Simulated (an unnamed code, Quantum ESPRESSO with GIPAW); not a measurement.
# ⁴³Ca MAS NMR of CaClF at two fields

CaClF (space group P4/nmm, No. 129). The magnetic shielding tensors come from a GIPAW calculation (PBEsol, Quantum ESPRESSO), after the atoms had been relaxed in the given cell. The field gradients at the nuclei come from a PBEsol calculation by the unnamed code on the same atoms. A straight line, fitted to 5 measured shifts of other solids with a scatter of 6.0 ppm, turns shielding into shift; the zero is Ca²⁺ in water. ⁴³Ca has spin 7/2. Drawn is its central transition under fast spinning, to second order in the quadrupolar coupling, with 0.25 ppm of broadening; dotted lines mark the isotropic shift.

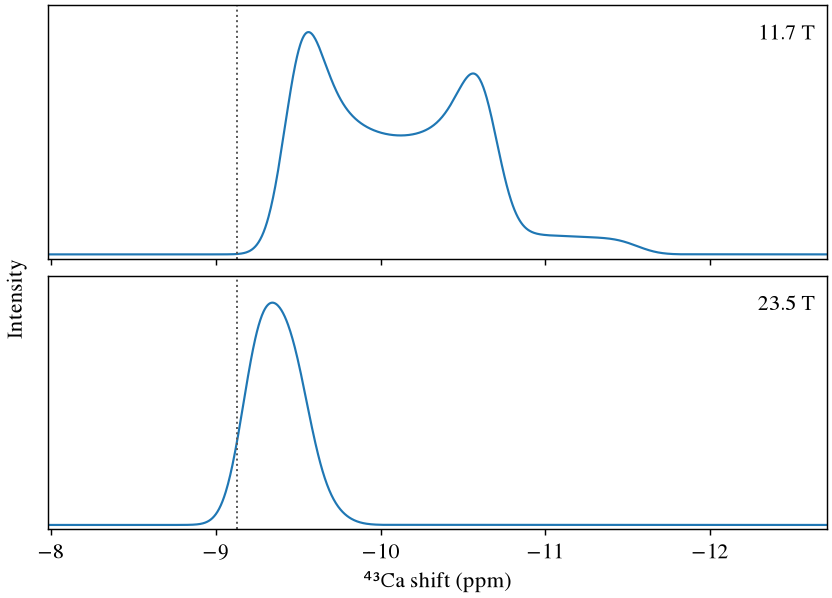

| site | neighbours | atoms in the computed cell | shift (ppm) | C_Q (MHz) | η |
| --- | --- | --- | --- | --- | --- |
| Ca | four F and five Cl at 2.35 to 3.08 Å | 2 | −9.1 | 0.66 | 0.00 |

One site gives one such line: its steps and horns come from crystallites in all orientations, not from several sites. The second-order effect pulls the line to the right of its isotropic position, the centre of gravity of Ca by 1.0 ppm at 11.7 T and by 0.2 ppm at 23.5 T. In ppm it falls with the square of the field, so the width shrinks by the same factor, 4.0.

Measured cost of this study's runs, whether or not they are used above (PBEsol, CaClF, 6 atoms), on shared hosts:

| program | run | k-mesh | cutoff | hardware | wall time |
| --- | --- | --- | --- | --- | --- |
| unnamed code | SCF and fields at the nuclei | 5×5×3 | 420 eV | 2 threads of Arm Neoverse V2 | 1.6 s |

Each time is that of one step. Some steps read the files of earlier runs, which need not all be listed here.

[This study's Quantum ESPRESSO runs used a patched development version (8.0dev).]
